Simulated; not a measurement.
**HfB₂: field-gradient calculation**

System: HfB₂ (P6/mmm, 3 atoms in the cell).
Method: DFT, PBE, all-electron PAW with datasets made for the crystal, scalar-relativistic, no spin polarisation.

The structure derives from an entry of the Crystallography Open Database. It belongs to a series of runs on one base structure; here: equal xx and yy strain of +2 %, crystal datasets. Figures and captions count atoms from 1; the log counts them from 0 in places.

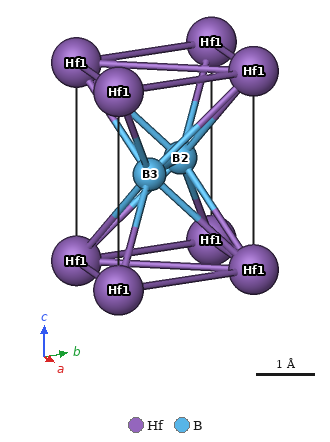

Fig. 1: The structure as given in the input (ball-and-stick view of the cell of the calculation, seen slightly off an axis; atoms are numbered from 1 in the order of the input).

## Input
```yaml
crystal:
  lattice:
    - [3.2028001025, 0.0, 0.0]
    - [-1.6014000513, 2.773706252, 0.0]
    - [0.0, 0.0, 3.48]
  atoms:
    - { symbol: Hf, position: [0.0, 0.0, 0.0] }
    - { symbol: B, position: [0.3333333333, 0.6666666667, 0.5] }
    - { symbol: B, position: [0.6666666667, 0.3333333333, 0.5] }
kpoints:
  mp_grid: { grid: [13, 13, 11] }
scf:
  occupations: { method: fermi_dirac, width: 0.05 }
hamiltonian:
  xc: pbe
  pseudopotentials: { kind: all_electron, datasets: crystal }
output:
  forces: true
  stress: true
  eigenvalues: true
  efg: { contact_densities: true }
```

Run as:
```bash
dft run input.yaml --threads 1 --pin off --max-ram 6144MiB --backend cpu --events-out ev --progress --plain --runs-dir out
```

## The program's output
```
hamiltonian.pseudopotentials.datasets: crystal makes datasets for this crystal and solves the spheres of its atoms anew in each pass: cutoff 400.0 eV, the density's 1600.0 eV; recipe ac59bc23a517.33, for an error of 0.50 meV an atom under PBE, 1.5 meV for the cell; an energy difference from a run of another recipe may be off by several times the error for the cell, under r2SCAN by more, where some 0.1 meV an atom stays at smaller errors; B in spheres of 0.921 Å, 3 of its electrons in bands; Hf in spheres of 1.376 Å, 26 of its electrons in bands
Hf: output.efg is read without spin–orbit coupling, which moves field gradients at and beside such atoms by some per cent and up to a factor of two; PAW files take it under magnetization.noncollinear and magnetization.spin_orbit
Engine: dft, x86_64-unknown-linux-gnu
Pseudopotentials: kind: all_electron
Pseudopotential: Hf, paw, valence charge 26, recommended cutoff 400 eV (normal), crystal/all_electron/pbe/scalar/gaussian/Hf, Koelling and Harmon's equation, gaussian nucleus
Pseudopotential: B, paw, valence charge 3, recommended cutoff 400 eV (normal), crystal/all_electron/pbe/scalar/gaussian/B, Koelling and Harmon's equation, gaussian nucleus
Functional definition: PBE
  parameter kappa = 0.804
  parameter beta = 0.06672455060314922
  exchange = pbe_x(kappa = kappa, mu = beta*pi^2/3)
  correlation = pbe_c(beta = beta)
Crystal: 3 atoms, lattice volume = 30.915 Å³
Basis set: ecut = 400 eV, 563 PW (Γ), exchange–correlation on 48×48×48 points (8 copies of the dense FFT grid, shifted against one another)
Bands: 20, of which v1, the nominal top of the filled ones, is band 16 counted from 1 (15 counted from 0)
Symmetry: 24 space group operations
Space group: P6/mmm (ITA 191), of the structure as read, at distance tolerance 3.1e-5 Å
k-points: 126 of 1859
Non-local potential: Hf, projectors of the file, l = 0: 2, l = 1: 2, l = 2: 1, l = 3: 2
Non-local potential: B, projectors of the file, l = 0: 1, l = 1: 1
PAW form: soft (Blöchl's): semilocal exchange-correlation on the pseudo side does not see the compensation charge
PAW one-centre angular grid: Hf, 590 points (default); XC on its mesh's 1825 points in the sphere
PAW one-centre angular grid: B, 110 points (default); XC on its mesh's 1949 points in the sphere
Initial density: superposition of atomic densities (neutral atoms: chi_scale 0, normalization atom)
Initial wavefunctions: pseudopotential atomic-orbital guess
Functional: x = pbe(κ = 0.804, μ = 0.2195149727645171), c = pbe(β = 0.06672455060314922)
iter 1 solved again at ethr=1.24e-2 eV; its pass at ethr=1.00e-1 eV (dr2=3.97e0 eV) is discarded
SCF iter   1: F=—  HF=-411606.592483 eV  |F-HF|=—  |Δ(HF+E_count)|=         —  Δρ=7.96e-2  dr2=3.83e0  ethr=1.24e-2  ⟨swp⟩=2.0  Hψ=12799  notcnv=0
preconditioner: auto → none  [metal: Δε(μ)=0.075 eV  Ē_g=16.590 eV  σ=0.050 eV  W_gap=0.35  n_scr=8 (ndim 8)  ℏωp=36.6 eV  f_vac=0.000  D(μ)=0.34/eV (n_scr^D=0)  sad-step TF]
SCF iter   2: F=—  HF=-411605.997128 eV  |F-HF|=—  |Δ(HF+E_count)|=   5.95e-1  Δρ=4.72e-2  dr2=1.37e0  ethr=1.20e-2  ⟨swp⟩=3.1  Hψ=5401  notcnv=0  defer=2
SCF iter   3: F=—  HF=-411605.674694 eV  |F-HF|=—  |Δ(HF+E_count)|=   3.22e-1  Δρ=1.90e-2  dr2=2.20e-1  ethr=4.27e-3  ⟨swp⟩=4.3  Hψ=6558  notcnv=0  defer=5
SCF iter   4: F=—  HF=-411605.612510 eV  |F-HF|=—  |Δ(HF+E_count)|=   6.22e-2  Δρ=8.83e-3  dr2=3.71e-2  ethr=6.86e-4  ⟨swp⟩=3.3  Hψ=5663  notcnv=0
iter 5 solved again at ethr=8.12e-6 eV; its pass at ethr=1.16e-4 eV (dr2=2.60e-3 eV) is discarded
SCF iter   5: F=—  HF=-411605.614597 eV  |F-HF|=—  |Δ(HF+E_count)|=   2.09e-3  Δρ=2.28e-3  dr2=2.69e-3  ethr=8.12e-6  ⟨swp⟩=2.1  Hψ=11918  notcnv=0  defer=4
SCF iter   6: F=—  HF=-411605.611069 eV  |F-HF|=—  |Δ(HF+E_count)|=   3.53e-3  Δρ=5.82e-4  dr2=2.26e-4  ethr=8.12e-6  ⟨swp⟩=3.1  Hψ=6743  notcnv=0  defer=1
SCF iter   7: F=—  HF=-411605.612515 eV  |F-HF|=—  |Δ(HF+E_count)|=   1.45e-3  Δρ=1.54e-4  dr2=3.42e-6  ethr=7.07e-7  ⟨swp⟩=3.0  Hψ=6437  notcnv=0  defer=1
SCF iter   8: F=—  HF=-411605.612472 eV  |F-HF|=—  |Δ(HF+E_count)|=   4.24e-5  Δρ=5.04e-5  dr2=2.05e-7  ethr=1.07e-8  ⟨swp⟩=3.1  Hψ=5349  notcnv=0
SCF iter   9: F=-411605.612472 eV  HF=-411605.612472 eV  |F-HF|=3.61e-8  |Δ(HF+E_count)|=   1.76e-8  Δρ=9.02e-6  dr2=3.49e-8  ethr=6.41e-10  ⟨swp⟩=3.0  Hψ=6586  notcnv=0
SCF 1 converged in 9 iterations: F = -411605.612471 eV  dr2 = 3.49e-8
  Residual-converged pass: ⟨swp⟩=3.1  Hψ=4804  notcnv=0  max |occ|·‖R‖ = 6.5e-6 eV (tolerance 6.5e-6 eV)  dr2=3.64e-8  dr2_onsite=3.15e-8  max |Δocc| = 9.7e-10
  greatest PAW one-centre occupation: 1.000 electrons in one spin orbital (limit 2), on the Hf atom at site 0 (counted from 0), in its partial waves of l = 3
SCF converged after 9 iterations
Free energy (F): -411605.612471 eV
Harris-Foulkes:  -411605.612471 eV  (|F-HF|=3.61e-8)
Internal energy: -411605.610451 eV  (E = F + TS)
E sigma→0 (E₀):  -411605.611461 eV
Entropy (-TS):   -0.002020 eV (-0.673 meV/atom)
Past the cutoff: the bands carry plane waves up to 1.75 times it, of which those up to 1.5 times it add -0.000285 eV an atom, each by itself; the spheres take 0.000173 eV an atom off the energy for waves past 1.75 times it
By the cutoff:   a pressure is off by up to 0.007 GPa (1.2 times the spheres' own share and the shells' term, over an atom's volume, and 0.004 GPa: a bound that held against runs at twice the plane waves)
Past the cutoffs: a stress includes 0.0014 GPa for waves and charges beyond them, in addition to the slope of what the spheres take
In the spheres:  the bands' charges fall short by 8.2e-7 e at most (sound up to 1e-3)
Fermi energy:    20.199146 eV
--- Per-component energies (eV) ---
  E_band       = 113.136571
  E_kinetic    = 329.016264
  E_local      = -4234.654302  (includes V_loc(G=0)·N_el)
  E_nonlocal   = -2178.228331
  E_hartree    = 2193.574328
  E_xc         = -142.730965
  E_vxc        = -185.664677  (∫ρ·V_xc dr)
  E_paw        = -419289.238376  (= ΣΔE_a)
  E_vpaw       = -14785.098206  (= ΣTr[D̂ρ^β])
  E_ewald      = -5063.952951
  E_smearing   = -0.002020  (= −TS)
  E_closure    = 16780.603882  (closes the sum)
  Σ components = -411605.612471   (vs F -411605.612471, Δ=0.00e0)
  The terms above E_closure are by the made datasets' own strengths, without shells solved beside the bands.
--- Forces (eV/Å), atoms counted from 1 ---
  atom   1  Hf     0.00000000    -0.00000000     0.00000000
  atom   2  B      0.00000000    -0.00000000     0.00000000
  atom   3  B     -0.00000000     0.00000000     0.00000000
  max |Σ_I F_I| component: 5.55e-17 eV/Å
--- Stress (GPa, compression-positive) ---
      -10.866159       0.000000       0.000000
       -0.000000     -10.866159       0.000000
        0.000000       0.000000      -3.162333
  P = ⅓ Tr σ = -8.2982 GPa (-82.982 kbar)
--- PAW observables at the nuclei: V_zz in 10²¹ V/m², potentials from the cell's mean, atoms counted from 1 ---
  atom   1  Hf V_zz =    +9.744953   η = 0.0000   by run symmetry: allowed
            electrostatic potential = -14183.357483 V   contact ρ = 7525134.934444 e/Å³
  atom   2  B  V_zz =    -0.034290   η = 0.0000   by run symmetry: allowed
            electrostatic potential = -335.135173 V   contact ρ = 485.914198 e/Å³
  atom   3  B  V_zz =    -0.034290   η = 0.0000   by run symmetry: allowed
            electrostatic potential = -335.135173 V   contact ρ = 485.914198 e/Å³
--- Band table (eV; the first three rows and the last of 126) ---
  k-point 0: bands = ["-41.8214", "-10.6405", "-10.2436", "-10.2436", "6.5717", "8.1998", "8.2159", "8.2243", "8.2243", "8.2290", "8.2290", "8.3086", "17.1117", "17.1117", "17.2655", "17.4993", "23.8880", "23.8880"]
  k-point 1: bands = ["-41.8208", "-10.6617", "-10.2420", "-10.2420", "6.6980", "8.1986", "8.2159", "8.2259", "8.2259", "8.2275", "8.2275", "8.3086", "16.2104", "17.1964", "17.1964", "18.5051", "22.9503", "22.9503"]
  k-point 2: bands = ["-41.8194", "-10.7181", "-10.2377", "-10.2377", "7.0611", "8.1961", "8.2159", "8.2232", "8.2232", "8.2303", "8.2303", "8.3086", "15.0118", "17.4461", "17.4461", "19.5959", "21.8953", "21.8953"]
  k-point 125: bands = ["-41.7733", "-10.7370", "-10.6884", "-10.5972", "8.2055", "8.2123", "8.2205", "8.2246", "8.2265", "8.2416", "8.2857", "10.7745", "11.5130", "14.6746", "16.8255", "16.8915", "24.5690", "25.1285"]
```

## Key numbers

- outcome: converged
- space group (tolerance 0.01 Å): P6/mmm (191)
- electrons in bands (core shells apart): 32
- free energy: −411605.6125 eV
- Fermi energy: 20.199 eV
- pressure: −8.30 GPa
- field gradient V_zz (10²¹ V/m²): Hf 9.74, B −0.0343, B −0.0343
- largest force (length of the vector): under 0.001 eV/Å
- hardware: 1 thread of Intel Xeon (Granite Rapids), 64 GiB of memory available, shared host
- wall time: 15 s
- peak memory: 0.71 GiB

## Notes

The program warns: the field gradients leave out spin–orbit coupling. Spin–orbit coupling is left out, which matters for Hf.
